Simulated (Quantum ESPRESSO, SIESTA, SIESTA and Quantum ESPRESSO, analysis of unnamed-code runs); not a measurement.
**Levels of Mg_Si in SiC (F-43m), rung by rung (SIESTA and Quantum ESPRESSO)**

We place the charge-transition levels of Mg_Si in SiC (F-43m) with atom-centred orbitals, then repeat the energies at other levels of method to see what holds. Model: a cell of 54 host atoms with 1 Si taken out and 1 Mg put in.

Calculated with SIESTA and Quantum ESPRESSO; SIESTA numerical-orbital DFT, PBEsol, DZP basis, PseudoDojo 0.4.1 potentials converted to PSML; charged supercells in a uniform background, point-charge correction with alignment at far sites.

The experiments to compare with:

“Insight into the structural, elastic and electronic properties of a new orthorhombic 6O-SiC polytype” (2020, pmc:7200658) quotes from earlier work for SiC, cubic 3C zincblende (literature value): band gap (indirect gap) 2.4 eV [literature value; measurement temperature and method not stated].

**1. The starting structure**

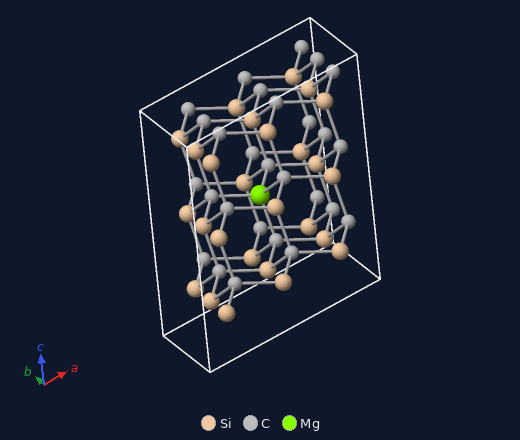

The starting structure, seen slightly off an axis (silicon light orange, carbon light grey, magnesium green).

The cell holds 54 atoms: 26 Si, 27 C and 1 Mg. Its edges and angles: a = 9.283 Å, b = 9.283 Å, c = 9.283 Å, α = 60.0°, β = 60.0°, γ = 60.0°. It derives from SiC (space group F-43m). Nearest the centre at fractional (0.333, 0.667, 0.667): Mg35 at 0.00 Å, C36 at 1.89 Å, C18 at 1.89 Å, C30 at 1.89 Å, C34 at 1.89 Å, Si25 at 3.09 Å, Si13 at 3.09 Å, Si21 at 3.09 Å.

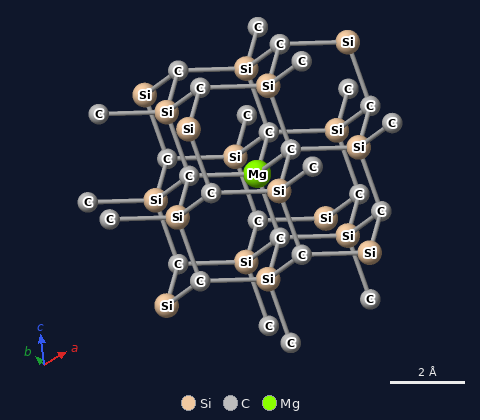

The atoms within 5 Å of the centre.

As a file:

```
CELL_PARAMETERS angstrom
0.00000 6.56441 6.56441
6.56441 0.00000 6.56441
6.56441 6.56441 0.00000
ATOMIC_POSITIONS crystal
Si 0.00000 0.00000 0.00000
C 0.08333 0.08333 0.08333
Si 0.00000 0.00000 0.33333
C 0.08333 0.08333 0.41667
Si 0.00000 0.00000 0.66667
C 0.08333 0.08333 0.75000
Si 0.00000 0.33333 0.00000
C 0.08333 0.41667 0.08333
Si 0.00000 0.33333 0.33333
C 0.08333 0.41667 0.41667
Si 0.00000 0.33333 0.66667
C 0.08333 0.41667 0.75000
Si 0.00000 0.66667 0.00000
C 0.08333 0.75000 0.08333
Si 0.00000 0.66667 0.33333
C 0.08333 0.75000 0.41667
Si 0.00000 0.66667 0.66667
C 0.08333 0.75000 0.75000
Si 0.33333 0.00000 0.00000
C 0.41667 0.08333 0.08333
Si 0.33333 0.00000 0.33333
C 0.41667 0.08333 0.41667
Si 0.33333 0.00000 0.66667
C 0.41667 0.08333 0.75000
Si 0.33333 0.33333 0.00000
C 0.41667 0.41667 0.08333
Si 0.33333 0.33333 0.33333
C 0.41667 0.41667 0.41667
Si 0.33333 0.33333 0.66667
C 0.41667 0.41667 0.75000
Si 0.33333 0.66667 0.00000
C 0.41667 0.75000 0.08333
Si 0.33333 0.66667 0.33333
C 0.41667 0.75000 0.41667
Mg 0.33333 0.66667 0.66667
C 0.41667 0.75000 0.75000
Si 0.66667 0.00000 0.00000
C 0.75000 0.08333 0.08333
Si 0.66667 0.00000 0.33333
C 0.75000 0.08333 0.41667
Si 0.66667 0.00000 0.66667
C 0.75000 0.08333 0.75000
Si 0.66667 0.33333 0.00000
C 0.75000 0.41667 0.08333
Si 0.66667 0.33333 0.33333
C 0.75000 0.41667 0.41667
Si 0.66667 0.33333 0.66667
C 0.75000 0.41667 0.75000
Si 0.66667 0.66667 0.00000
C 0.75000 0.75000 0.08333
Si 0.66667 0.66667 0.33333
C 0.75000 0.75000 0.41667
Si 0.66667 0.66667 0.66667
C 0.75000 0.75000 0.75000
```

Known beforehand: the electronic dielectric constant, 7.10, and the static one, 10.43, from a response run on this crystal (DFPT, PBEsol, Quantum ESPRESSO) at that run's own cell.

The cell's shortest repeat is 9.3 Å.

The primitive cell was relaxed at this level beforehand, to 20.95 Å³.

The defect-free supercell was relaxed beforehand, from displaced atoms: they ended at most 0.01 Å from the sites they started about, so the symmetric structure holds.

**2. Band edges**

Levels are counted from the valence top, which comes from the unit cell, dense mesh; the energy of the host comes from the defect-free supercell at the defects' own k-points, so that the host's part of the sampling error cancels.

The input, host.fdf:

```
SystemName                      SiC
SystemLabel                     host
NumberOfSpecies                 2
NumberOfAtoms                   2
%block ChemicalSpeciesLabel
  1   14 Si
  2    6 C
%endblock ChemicalSpeciesLabel
LatticeConstant                 1.0 Ang
%block LatticeVectors
     0.000001000     2.188136000     2.188136000
     2.188136000     0.000001000     2.188136000
     2.188136000     2.188136000     0.000001000
%endblock LatticeVectors
AtomicCoordinatesFormat         Fractional
%block AtomicCoordinatesAndAtomicSpecies
     0.000003199     0.000003199     0.000003199  1
     0.249996972     0.249996972     0.249996972  2
%endblock AtomicCoordinatesAndAtomicSpecies
%block kgrid.MonkhorstPack
   12   0   0  0.00
    0  12   0  0.00
    0   0  12  0.00
%endblock kgrid.MonkhorstPack
XC.Functional                   GGA
XC.Authors                      PBEsol
PAO.BasisSize                   DZP
PAO.EnergyShift                 0.005 Ry
Mesh.Cutoff                     300 Ry
OccupationFunction              FD
ElectronicTemperature           0.01 eV
MaxSCFIterations                150
SCF.MustConverge                true
SCF.Mixer.Method                Pulay
SCF.Mixer.Weight                0.2
SCF.Mixer.History               10
SCF.DM.Tolerance                1.0e-4
SCF.H.Tolerance                 1.0e-3 eV
WriteForces                     true
Charge.Mulliken                 end
```

Command:

```sh
> OMP_NUM_THREADS=1 siesta host.fdf > host.out
```

Output:

```text
Version         : 5.4.2

                           ***********************
                           *  WELCOME TO SIESTA  *
                           ***********************

[...]
reinit: Reading from file host.fdf

reinit: -----------------------------------------------------------------------
reinit: System Name: SiC
reinit: -----------------------------------------------------------------------
reinit: System Label: host
reinit: -----------------------------------------------------------------------

initatom: Reading input for the pseudopotentials and atomic orbitals ----------
Species number:   1 Atomic number:   14 Label: Si
Species number:   2 Atomic number:    6 Label: C

[... pseudopotential checks and orbital generation ...]

prinput: Basis input

PAO.BasisType split

%block ChemicalSpeciesLabel
    1   14 Si                      # Species index, atomic number, species label
    2    6 C                       # Species index, atomic number, species label
%endblock ChemicalSpeciesLabel

%block PAO.Basis                 # Define Basis set
# WARNING: This information might be incomplete!
[...]
(Free)E + p*V (eV/cell)     -278.7432
Target enthalpy (eV/cell)     -278.7457
[...]
siesta: Final energy (eV):
siesta:  Band Struct. =    -101.151306
siesta:       Kinetic =     156.951378
siesta:       Hartree =      31.268314
siesta:         Exch. =     -90.540145
siesta:         Corr. =     -11.300426
siesta:   Exch.-corr. =    -101.840571
siesta:  Ion-electron =    -210.155603
siesta:       Ion-ion =    -154.969201
siesta:         Total =    -278.745682
siesta:         Fermi =      -6.333765
[...]
siesta: Stress tensor (static) (eV/Ang**3):
siesta:    -0.000116   -0.000014   -0.000014
siesta:    -0.000014   -0.000116   -0.000014
siesta:    -0.000014   -0.000014   -0.000116
[...]
siesta: Cell volume =         20.953310 Ang**3
[...]
siesta: Pressure (static):
siesta:                Solid            Molecule  Units
siesta:           0.00000127          0.00000094  Ry/Bohr**3
siesta:           0.00011615          0.00008588  eV/Ang**3
siesta:           0.18609308          0.13758814  kBar
[...]
mulliken: Qtot =        8.000

Mulliken Atomic Populations:
Atom #   charge [q] valence [e]  Species
     1    -0.114310    4.114310  Si
     2     0.114310    3.885690  C
 Total     0.000000

Job completed
```

The job ended after 26 s (1 MPI rank of Arm Neoverse V1, shared host; peak memory 0.2 GiB).

The gap at this level is 1.23 eV.

Test of the sampling: at one point at (¼, ¼, ¼) the host's energy lies 128 meV an atom above its value on the primitive cell's dense mesh, too far, so all defect runs take a 2×2×2 mesh.

[end of part 1 of 3]

[Logs are printed without paths, hosts, clocks, repeated set-up lines and the standing remarks that a program may print on its own settings, such as how far it seeks lower states.]

[Hosts, paths, dates, database ids (printed as entryN), source tags and the programs' standing remarks are cut or masked in the printed files.]

[For some hosts the program warned that the k-mesh of the response run may be too coarse for force constants and the static dielectric constant; such warnings are not shown here.]

[Charge tables in the logs are Mulliken or Hirshfeld populations, whose sizes and signs can differ; where basis functions stand at a vacancy, SIESTA counts their charge against the missing atom's valence.]

[In relaxation paths of CP2K, step 0 can be the structure after the first move, since the trajectory file begins there, and the last row can be the final structure solved once more.]

[This study's Quantum ESPRESSO runs used version 7.5.]
